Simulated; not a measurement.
# LiNbO3: H on a O site, part 2 of 2

What does H on a O site do to the electrons of LiNbO3 (R-3 host)? The defect is relaxed in a supercell and its densities are compared with the perfect crystal's.

DFT PBE, scalar-relativistic, plane waves, PAW. Earlier steps stand in the parts before.

## Step 4: The neutral defect

File input.yaml:

```yaml
crystal:
  lattice:
    - [-5.212, -3.00915, 4.785333]
    - [5.212, -3.00915, 4.785333]
    - [0.0, 6.018299, 4.785333]
  atoms:
    - { symbol: Li, position: [0.3688871992, 0.354939346, 0.3554628892] }
    - { symbol: Li, position: [0.8565127461, 0.8529082974, 0.3598229475] }
    - { symbol: Li, position: [0.8626512005, 0.3572885347, 0.856364759] }
    - { symbol: Li, position: [0.3645426818, 0.8653682961, 0.8454366794] }
    - { symbol: Li, position: [0.6404408413, 0.1369631895, 0.1431585755] }
    - { symbol: Li, position: [0.1494178137, 0.6749614564, 0.1202738398], spin: 0.2 }
    - { symbol: Li, position: [0.1420460008, 0.1459904984, 0.6385347925] }
    - { symbol: Li, position: [0.6455152457, 0.6429514277, 0.6495687939] }
    - { symbol: Nb, position: [0.1443818924, 0.1395164594, 0.145157585], spin: 0.2 }
    - { symbol: Nb, position: [0.6484662111, 0.6431486395, 0.1394656316] }
    - { symbol: Nb, position: [0.6521342042, 0.1518726726, 0.6451439331], spin: 0.12 }
    - { symbol: Nb, position: [0.1425740584, 0.6431455534, 0.6433080421] }
    - { symbol: Nb, position: [0.8318611783, 0.3443686493, 0.364013117], spin: 0.22 }
    - { symbol: Nb, position: [0.360615196, 0.8538025025, 0.3578253634] }
    - { symbol: Nb, position: [0.3553275141, 0.3546383119, 0.8554307938] }
    - { symbol: Nb, position: [0.8554234268, 0.8596594517, 0.8542705276] }
    - { symbol: H, position: [0.0729066765, 0.3698538321, 0.2641508975], spin: 0.2 }
    - { symbol: O, position: [0.5886996487, 0.8888846027, 0.2581353424] }
    - { symbol: O, position: [0.5852848331, 0.3939196938, 0.7590945925] }
    - { symbol: O, position: [0.0851878092, 0.8907807932, 0.7563204402] }
    - { symbol: O, position: [0.2576354432, 0.0843211355, 0.3871193698] }
    - { symbol: O, position: [0.7638535887, 0.5817839187, 0.3874908372] }
    - { symbol: O, position: [0.7531182402, 0.0825917936, 0.8991319415] }
    - { symbol: O, position: [0.2554622623, 0.586938104, 0.8855630978] }
    - { symbol: O, position: [0.3748746175, 0.2711537731, 0.0949411615] }
    - { symbol: O, position: [0.891914195, 0.7565218414, 0.0829964347] }
    - { symbol: O, position: [0.8953034281, 0.2528527739, 0.5977236573], spin: 0.05 }
    - { symbol: O, position: [0.3922585645, 0.7598729919, 0.5866656983] }
    - { symbol: O, position: [0.9151117267, 0.1108367268, 0.2465228918] }
    - { symbol: O, position: [0.417465609, 0.6119671518, 0.2415962068] }
    - { symbol: O, position: [0.4146819167, 0.1175650254, 0.7499032228] }
    - { symbol: O, position: [0.9131871963, 0.6119538919, 0.737881983] }
    - { symbol: O, position: [0.7431272695, 0.4153784472, 0.1049504752] }
    - { symbol: O, position: [0.243632626, 0.9134734245, 0.1060191087] }
    - { symbol: O, position: [0.2418722966, 0.4139693603, 0.609023103] }
    - { symbol: O, position: [0.7423850554, 0.9191077387, 0.6116700603] }
    - { symbol: O, position: [0.5989276225, 0.2342913398, 0.406279971] }
    - { symbol: O, position: [0.1148839659, 0.7402796479, 0.4117060176] }
    - { symbol: O, position: [0.1058912802, 0.2461323287, 0.9208437084] }
    - { symbol: O, position: [0.6113243603, 0.7423301282, 0.9118261533] }
magnetization:
  spin_polarized: true
basis:
  ecutwfc: 420
  fft_grid_basis: typed
kpoints:
  mp_grid: { grid: [3, 3, 3] }
hamiltonian:
  xc: pbe
  pseudopotentials: { kind: paw }
scf:
  occupations: { method: gaussian, width: 0.05 }
output:
  forces: true
  stress: false
  eigenvalues: true
  bader: true
  write_density: true
  volumetric_format: npy
  populations: true
```

On the command line:

```bash
$ dft run input.yaml --threads 4 --pin off --max-ram 10240MiB --backend cpu --events-out ev --progress --plain --runs-dir out
```

The log of the run, cut to the lines that bear on the results:

```text
Warning: RAYON_NUM_THREADS=4 ignored (pool sized by the plan → 4); use --threads N
[...]
Pseudopotentials: kind: paw
Pseudopotential: Li, paw, valence charge 3, recommended cutoff 420 eV (normal), Li.paw
Pseudopotential: Nb, paw, valence charge 13, recommended cutoff 420 eV (normal), Nb.paw
Pseudopotential: H, paw, valence charge 1, recommended cutoff 420 eV (normal), H.paw
Pseudopotential: O, paw, valence charge 6, recommended cutoff 420 eV (normal), O.paw
Functional definition: PBE
[...]
Crystal: 40 atoms, lattice volume = 450.310 Å³
Basis set: ecut = 420 eV, 8769 PW (Γ), exchange–correlation on 108×108×108 points (8 copies of the dense FFT grid, shifted against one another)
Bands: 174, of which v1, the nominal top of the filled ones, is band 134 counted from 1 (133 counted from 0)
Symmetry: 1 space group operations
Space group: P1 (ITA 1), of the structure as read, at distance tolerance 7.7e-5 Å
[...]
    18      O     -1.2034     0.0018     0.0002
    19      O     -1.1962     0.0019     0.0012
    20      O     -1.1990     0.0017     0.0021
    21      O     -1.1934     0.0020    -0.0086
    22      O     -1.1925     0.0022     0.0121
    23      O     -1.2103     0.0016     0.0012
    24      O     -1.2081     0.0016     0.0048
    25      O     -1.2113     0.0017     0.0024
    26      O     -1.2226     0.0014     0.0858
    27      O     -1.1928     0.0022     0.0004
    28      O     -1.1996     0.0020     0.0033
    29      O     -1.2045     0.0016     0.0035
    30      O     -1.2240     0.0012     0.0224
    31      O     -1.1937     0.0021     0.0008
    32      O     -1.1875     0.0022     0.0199
    33      O     -1.2037     0.0022     0.0005
    34      O     -1.2014     0.0019     0.0030
    35      O     -1.1978     0.0018    -0.0009
    36      O     -1.2109     0.0016     0.0731
    37      O     -1.2040     0.0018     0.0012
    38      O     -1.1925     0.0020     0.0039
    39      O     -1.1968     0.0020     0.0009
  estimated error of the sums over rays = 2.9e-4 e
```

Run time: 5 min. Hardware: 4 threads of Arm Neoverse V1, shared host; peak memory 2.8 GiB.

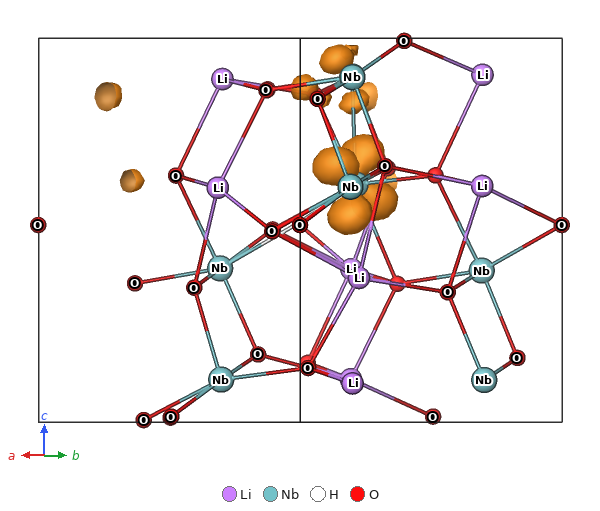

Spin density (up less down): orange surfaces at +0.1 (nothing reaches −0.1) e/Å³, in the supercell (defect at the centre) seen along [110].

**What does the spin density show?**

The supercell carries 1.0 μB.
The unpaired spin is localised: about 60 % lies on the atoms within 3.2 Å of the site, which are 35 % of all atoms; mostly on one Nb atom 2.1 Å from the site (40 %), one Nb atom 4.7 Å from the site (20 %), one O atom 3.1 Å from the site (10 %) and one O atom 4.1 Å from the site (10 %).

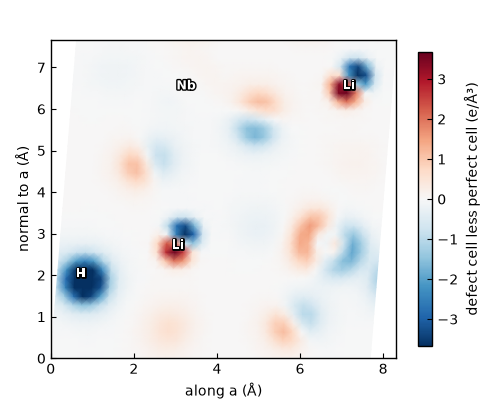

Density of the defect cell less that of the perfect one in a lattice plane of the grid's cell (edges 7.69 and 7.69 Å, at 0.370 of the third edge), which holds Li and Nb and H; moved atoms show as pairs of gain and loss.

## Step 5: Energy-resolved densities of the defect cell

File input.yaml:

```yaml
crystal:
  lattice:
    - [-5.212, -3.00915, 4.785333]
    - [5.212, -3.00915, 4.785333]
    - [0.0, 6.018299, 4.785333]
  atoms:
    - { symbol: Li, position: [0.3688871992, 0.354939346, 0.3554628892] }
    - { symbol: Li, position: [0.8565127461, 0.8529082974, 0.3598229475] }
    - { symbol: Li, position: [0.8626512005, 0.3572885347, 0.856364759] }
    - { symbol: Li, position: [0.3645426818, 0.8653682961, 0.8454366794] }
    - { symbol: Li, position: [0.6404408413, 0.1369631895, 0.1431585755] }
    - { symbol: Li, position: [0.1494178137, 0.6749614564, 0.1202738398] }
    - { symbol: Li, position: [0.1420460008, 0.1459904984, 0.6385347925] }
    - { symbol: Li, position: [0.6455152457, 0.6429514277, 0.6495687939] }
    - { symbol: Nb, position: [0.1443818924, 0.1395164594, 0.145157585] }
    - { symbol: Nb, position: [0.6484662111, 0.6431486395, 0.1394656316], spin: 0.01 }
    - { symbol: Nb, position: [0.6521342042, 0.1518726726, 0.6451439331], spin: 0.12 }
    - { symbol: Nb, position: [0.1425740584, 0.6431455534, 0.6433080421] }
    - { symbol: Nb, position: [0.8318611783, 0.3443686493, 0.364013117], spin: 0.22 }
    - { symbol: Nb, position: [0.360615196, 0.8538025025, 0.3578253634] }
    - { symbol: Nb, position: [0.3553275141, 0.3546383119, 0.8554307938], spin: 0.01 }
    - { symbol: Nb, position: [0.8554234268, 0.8596594517, 0.8542705276] }
    - { symbol: H, position: [0.0729066765, 0.3698538321, 0.2641508975] }
    - { symbol: O, position: [0.5886996487, 0.8888846027, 0.2581353424] }
    - { symbol: O, position: [0.5852848331, 0.3939196938, 0.7590945925] }
    - { symbol: O, position: [0.0851878092, 0.8907807932, 0.7563204402] }
    - { symbol: O, position: [0.2576354432, 0.0843211355, 0.3871193698] }
    - { symbol: O, position: [0.7638535887, 0.5817839187, 0.3874908372], spin: -0.01 }
    - { symbol: O, position: [0.7531182402, 0.0825917936, 0.8991319415], spin: 0.01 }
    - { symbol: O, position: [0.2554622623, 0.586938104, 0.8855630978] }
    - { symbol: O, position: [0.3748746175, 0.2711537731, 0.0949411615] }
    - { symbol: O, position: [0.891914195, 0.7565218414, 0.0829964347] }
    - { symbol: O, position: [0.8953034281, 0.2528527739, 0.5977236573], spin: 0.05 }
    - { symbol: O, position: [0.3922585645, 0.7598729919, 0.5866656983] }
    - { symbol: O, position: [0.9151117267, 0.1108367268, 0.2465228918] }
    - { symbol: O, position: [0.417465609, 0.6119671518, 0.2415962068] }
    - { symbol: O, position: [0.4146819167, 0.1175650254, 0.7499032228], spin: 0.01 }
    - { symbol: O, position: [0.9131871963, 0.6119538919, 0.737881983] }
    - { symbol: O, position: [0.7431272695, 0.4153784472, 0.1049504752], spin: 0.01 }
    - { symbol: O, position: [0.243632626, 0.9134734245, 0.1060191087] }
    - { symbol: O, position: [0.2418722966, 0.4139693603, 0.609023103] }
    - { symbol: O, position: [0.7423850554, 0.9191077387, 0.6116700603] }
    - { symbol: O, position: [0.5989276225, 0.2342913398, 0.406279971], spin: 0.04 }
    - { symbol: O, position: [0.1148839659, 0.7402796479, 0.4117060176] }
    - { symbol: O, position: [0.1058912802, 0.2461323287, 0.9208437084] }
    - { symbol: O, position: [0.6113243603, 0.7423301282, 0.9118261533] }
magnetization:
  spin_polarized: true
basis:
  ecutwfc: 420
  fft_grid_basis: typed
kpoints:
  mp_grid: { grid: [3, 3, 3] }
hamiltonian:
  xc: pbe
  pseudopotentials: { kind: paw }
scf:
  occupations: { method: gaussian, width: 0.05 }
  n_extra_bands: 15
output:
  forces: true
  stress: false
  eigenvalues: true
  bader: false
  write_density: false
  volumetric_format: npy
  populations: true
  band_densities:
    - { e_range: [-0.86, -0.25] }
    - { e_range: [0.25, 0.86] }
    - { e_range: [-0.34, -0.23] }
    - { e_range: [3.09, 3.34] }
  dos:
    e_range: [-30, 8]
    de: 0.02
    method: { smearing: { sigma: 0.03, scheme: gaussian } }
    projected: { site_lists: { H: [H], Li: [Li], Nb: [Nb], O: [O] } }
checkpoint:
  read: start.run
  write: ck
  compress: false
  write_wavefunctions: false
  write_every: 100000
```

On the command line:

```bash
$ dft run input.yaml --threads 4 --pin off --max-ram 10240MiB --backend cpu --events-out ev --progress --plain --runs-dir out
```

The log of the run, cut to the lines that bear on the results:

```text
Warning: the band count 149 (scf.n_extra_bands) hosts the net moment |M| = 0.4700 μB (N_el = 267) but caps the reachable moment at 2·n_bands − N_el = 31.0000 μB, below the 174 bands that the automatic rule leaves for it — a moment growing past the seed, or the majority channel's smearing [...]
Warning: checkpoint.read: spin seed differs: saved dde7265e78e7…, current 4f1d1716a12c…; the loaded state replaces the seed-built initial guess (but the starting_ns of a DFT+U solve that opens without the state's occupation matrices), so the run may converge into the producing seed's [...]
Warning: RAYON_NUM_THREADS=4 ignored (pool sized by the plan → 4); use --threads N
scf.n_extra_bands = 15 over 134 filled bands (N_el = 267.0): the run solves 149 bands
[...]
[... 6 set-up lines as earlier in the session ...]
[...]
    16      H      1.2873    -0.0061
    17      O      6.6867     0.0003
    18      O      6.6788    -0.0034
    19      O      6.6772     0.0009
    20      O      6.6786     0.0010
    21      O      6.6612    -0.0181
    22      O      6.6701     0.0074
    23      O      6.6935     0.0011
    24      O      6.6846     0.0030
    25      O      6.6915     0.0016
    26      O      6.6984     0.0600
    27      O      6.6738     0.0001
    28      O      6.6656    -0.0015
    29      O      6.6862     0.0032
    30      O      6.7085     0.0181
    31      O      6.6754     0.0004
    32      O      6.6619     0.0076
    33      O      6.6944     0.0001
    34      O      6.6794     0.0011
    35      O      6.6714    -0.0040
    36      O      6.6803     0.0502
    37      O      6.6813     0.0005
    38      O      6.6716     0.0024
    39      O      6.6777     0.0003
  spilling = 0.005566 (of n_electrons = 267.000000)
--- Band densities, each state counted as filled ---
  window                                       electrons  max residual (eV)  cut levels
  e_range: [-0.86, -0.25]            1.000000 + 0.000000             2.8e-7           0
  e_range: [0.25, 0.86]              4.333333 + 4.888889             1.7e-6           0
  e_range: [-0.34, -0.23]            1.000000 + 0.000000             2.8e-7           0
  e_range: [3.09, 3.34]              1.000000 + 1.000000             8.2e-7           0
```

It took 3.8 min on 4 threads of Arm Neoverse V1, shared host; peak memory 2.6 GiB.

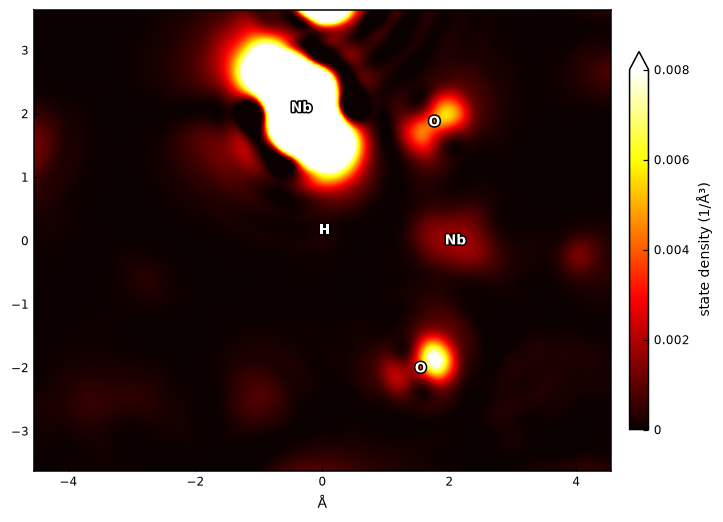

Density of the Kohn–Sham states between −0.34 and −0.23 eV from the Fermi level, scaled to one electron: a map on a plane through the defect site (centre) and two of its neighbours.

**Is this a localised defect state, and where does it sit?**

The state is partly localised: about 60 % lies on the atoms within 3.2 Å of the site, which are 35 % of all atoms; the largest shares are on one Nb atom 2.1 Å from the site (30 %), one Nb atom 4.7 Å from the site (15 %), one O atom 3.1 Å from the site (15 %) and one O atom 4.1 Å from the site (10 %).
Its character is Nb 4d (75 %) and O 2p (25 %).
The window holds 1 spin-orbital, filled, all of one spin.
The perfect supercell's gap is 3.8 eV at this level.

## Step 6: The defect with charge -1

File input.yaml:

```yaml
crystal:
  lattice:
    - [-5.212, -3.00915, 4.785333]
    - [5.212, -3.00915, 4.785333]
    - [0.0, 6.018299, 4.785333]
  atoms:
    - { symbol: Li, position: [0.3688871992, 0.354939346, 0.3554628892] }
    - { symbol: Li, position: [0.8565127461, 0.8529082974, 0.3598229475] }
    - { symbol: Li, position: [0.8626512005, 0.3572885347, 0.856364759] }
    - { symbol: Li, position: [0.3645426818, 0.8653682961, 0.8454366794] }
    - { symbol: Li, position: [0.6404408413, 0.1369631895, 0.1431585755] }
    - { symbol: Li, position: [0.1494178137, 0.6749614564, 0.1202738398], spin: 0.2 }
    - { symbol: Li, position: [0.1420460008, 0.1459904984, 0.6385347925] }
    - { symbol: Li, position: [0.6455152457, 0.6429514277, 0.6495687939] }
    - { symbol: Nb, position: [0.1443818924, 0.1395164594, 0.145157585], spin: 0.2 }
    - { symbol: Nb, position: [0.6484662111, 0.6431486395, 0.1394656316] }
    - { symbol: Nb, position: [0.6521342042, 0.1518726726, 0.6451439331], spin: 0.12 }
    - { symbol: Nb, position: [0.1425740584, 0.6431455534, 0.6433080421] }
    - { symbol: Nb, position: [0.8318611783, 0.3443686493, 0.364013117], spin: 0.22 }
    - { symbol: Nb, position: [0.360615196, 0.8538025025, 0.3578253634] }
    - { symbol: Nb, position: [0.3553275141, 0.3546383119, 0.8554307938] }
    - { symbol: Nb, position: [0.8554234268, 0.8596594517, 0.8542705276] }
    - { symbol: H, position: [0.0729066765, 0.3698538321, 0.2641508975], spin: 0.2 }
    - { symbol: O, position: [0.5886996487, 0.8888846027, 0.2581353424] }
    - { symbol: O, position: [0.5852848331, 0.3939196938, 0.7590945925] }
    - { symbol: O, position: [0.0851878092, 0.8907807932, 0.7563204402] }
    - { symbol: O, position: [0.2576354432, 0.0843211355, 0.3871193698] }
    - { symbol: O, position: [0.7638535887, 0.5817839187, 0.3874908372] }
    - { symbol: O, position: [0.7531182402, 0.0825917936, 0.8991319415] }
    - { symbol: O, position: [0.2554622623, 0.586938104, 0.8855630978] }
    - { symbol: O, position: [0.3748746175, 0.2711537731, 0.0949411615] }
    - { symbol: O, position: [0.891914195, 0.7565218414, 0.0829964347] }
    - { symbol: O, position: [0.8953034281, 0.2528527739, 0.5977236573], spin: 0.05 }
    - { symbol: O, position: [0.3922585645, 0.7598729919, 0.5866656983] }
    - { symbol: O, position: [0.9151117267, 0.1108367268, 0.2465228918] }
    - { symbol: O, position: [0.417465609, 0.6119671518, 0.2415962068] }
    - { symbol: O, position: [0.4146819167, 0.1175650254, 0.7499032228] }
    - { symbol: O, position: [0.9131871963, 0.6119538919, 0.737881983] }
    - { symbol: O, position: [0.7431272695, 0.4153784472, 0.1049504752] }
    - { symbol: O, position: [0.243632626, 0.9134734245, 0.1060191087] }
    - { symbol: O, position: [0.2418722966, 0.4139693603, 0.609023103] }
    - { symbol: O, position: [0.7423850554, 0.9191077387, 0.6116700603] }
    - { symbol: O, position: [0.5989276225, 0.2342913398, 0.406279971] }
    - { symbol: O, position: [0.1148839659, 0.7402796479, 0.4117060176] }
    - { symbol: O, position: [0.1058912802, 0.2461323287, 0.9208437084] }
    - { symbol: O, position: [0.6113243603, 0.7423301282, 0.9118261533] }
magnetization:
  spin_polarized: true
total_charge: -1
basis:
  ecutwfc: 420
  fft_grid_basis: typed
kpoints:
  mp_grid: { grid: [3, 3, 3] }
hamiltonian:
  xc: pbe
  pseudopotentials: { kind: paw }
scf:
  occupations: { method: gaussian, width: 0.05 }
output:
  forces: true
  stress: false
  eigenvalues: true
  bader: true
  write_density: true
  volumetric_format: npy
  populations: true
```

On the command line:

```bash
$ dft run input.yaml --threads 4 --pin off --max-ram 10240MiB --backend cpu --events-out ev --progress --plain --runs-dir out
```

The log of the run, cut to the lines that bear on the results:

```text
Warning: RAYON_NUM_THREADS=4 ignored (pool sized by the plan → 4); use --threads N
[...]
[... 6 set-up lines as earlier in the session ...]
[...]
Crystal: 40 atoms, lattice volume = 450.310 Å³
Basis set: ecut = 420 eV, 8769 PW (Γ), exchange–correlation on 108×108×108 points (8 copies of the dense FFT grid, shifted against one another)
Bands: 175, of which v1, the nominal top of the filled ones, is band 134 counted from 1 (133 counted from 0)
[... 2 set-up lines as earlier in the session ...]
Magnetic group: BNS 1.1 (UNI 1), of the structure as read, at distance tolerance 7.7e-5 Å
k-points: 14 of 27 (time reversal used)
[...]
WARN: the starting moments were not kept: the SCF closed with an absolute magnetisation of 1.3e-4 μB, where they sum to 0.99 μB in size (6 sites). That is at most 0.1 of that sum. Measured as dr2_m measures the in/out step, that magnetisation stands 1.4e-9 eV from none, at or under the [...]
    14     Nb      2.6320     0.0045     0.0000
    15     Nb      2.6365     0.0053     0.0000
    16      H     -0.5797     0.0002     0.0000
    17      O     -1.2148     0.0020     0.0000
    18      O     -1.2234     0.0018     0.0000
    19      O     -1.2137     0.0019     0.0000
    20      O     -1.2107     0.0017     0.0000
    21      O     -1.2257     0.0020     0.0000
    22      O     -1.2045     0.0023     0.0000
    23      O     -1.2343     0.0016     0.0000
    24      O     -1.2286     0.0016     0.0000
    25      O     -1.2300     0.0017     0.0000
    26      O     -1.2587     0.0014     0.0000
    27      O     -1.2081     0.0022     0.0000
    28      O     -1.2207     0.0020     0.0000
    29      O     -1.2250     0.0016     0.0000
    30      O     -1.2526     0.0012     0.0000
    31      O     -1.2065     0.0021     0.0000
    32      O     -1.2009     0.0022     0.0000
    33      O     -1.2267     0.0022     0.0000
    34      O     -1.2118     0.0019     0.0000
    35      O     -1.2294     0.0018     0.0000
    36      O     -1.2470     0.0016     0.0000
    37      O     -1.2202     0.0018     0.0000
    38      O     -1.2107     0.0021     0.0000
    39      O     -1.2181     0.0020     0.0000
  estimated error of the sums over rays = 3.3e-4 e
```

Wall time 5.3 min (4 threads of Arm Neoverse V1, shared host); peak memory 2.8 GiB.

## Step 7: What came out

The summary covers parts 1 to 2.

| quantity | value |
| --- | --- |
| gap of the perfect supercell on its mesh | 3.82 eV |
| neutral defect | moment 1.00 μB, largest force 0.04 eV/Å |
| charge -1 | moment 0.00 μB, largest force 1.56 eV/Å |

In words: The supercell carries 1.0 μB. The unpaired spin is localised: about 60 % lies on the atoms within 3.2 Å of the site, which are 35 % of all atoms; mostly on one Nb atom 2.1 Å from the site (40 %), one Nb atom 4.7 Å from the site (20 %), one O atom 3.1 Å from the site (10 %) and one O atom 4.1 Å from the site (10 %). The state is partly localised: about 60 % lies on the atoms within 3.2 Å of the site, which are 35 % of all atoms; the largest shares are on one Nb atom 2.1 Å from the site (30 %), one Nb atom 4.7 Å from the site (15 %), one O atom 3.1 Å from the site (15 %) and one O atom 4.1 Å from the site (10 %). Its character is Nb 4d (75 %) and O 2p (25 %). In a cell this small the defect feels its images, so levels broaden into bands. A semilocal functional narrows the host's gap and tends to spread defect states.
